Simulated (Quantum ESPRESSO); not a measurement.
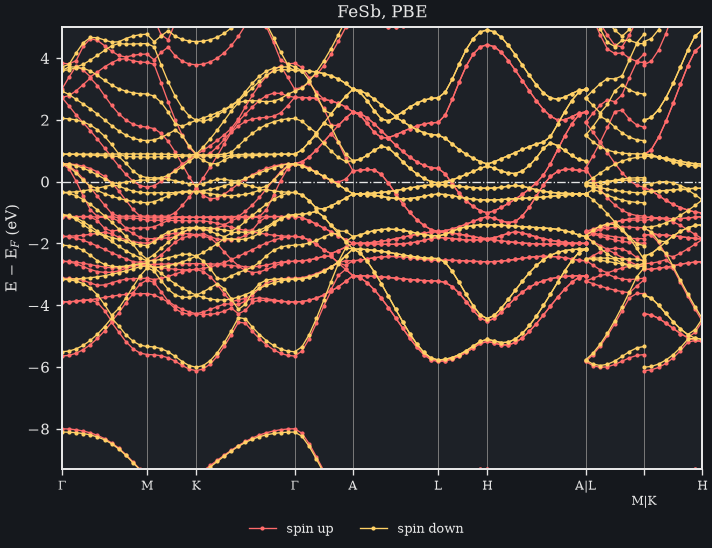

Band structure. Energies are counted from the Fermi level.

Q: Which Bravais lattice do the labels of the path belong to?

A: A hexagonal (primitive) lattice: the path Γ–M–K–Γ–A–L–H–A|L–M|K–H runs through the special points of its Brillouin zone.

The material is NiAs-type FeSb, space group P6_3/mmc (No. 194), 4 atoms in the cell; a = 4.060 Å, c = 5.130 Å (hexagonal axes).

Quantum ESPRESSO 7.5; PBE, GBRV 1.5 PBE, collinear spin, ferromagnetic start, no spin-orbit coupling, 6×6×4 k mesh, 612 eV cutoff, Fermi-Dirac smearing of 0.05 eV.

Q: Does this material conduct, going by its bands?

A: A metal: bands cross the Fermi level along this path.

Q: Which levels at H lie nearest to the Fermi level?

A: At H the nearest levels lie 0.21 eV below and 0.51 eV above the Fermi level.

The run ends ferromagnetic, with 3.16 μB a cell. The k mesh is coarse. Spin-orbit coupling is left out, which matters for Sb. The magnetic state is the one that this start led to; another may lie lower. The cell is at −3 GPa in this functional. Bands are joined in order of energy, so crossings between the computed points show as kinks or gaps.

The Quantum ESPRESSO run behind this (4 atoms in its input) took 20 min (wall time) on one thread of Arm Neoverse V1. The host was shared with other jobs.
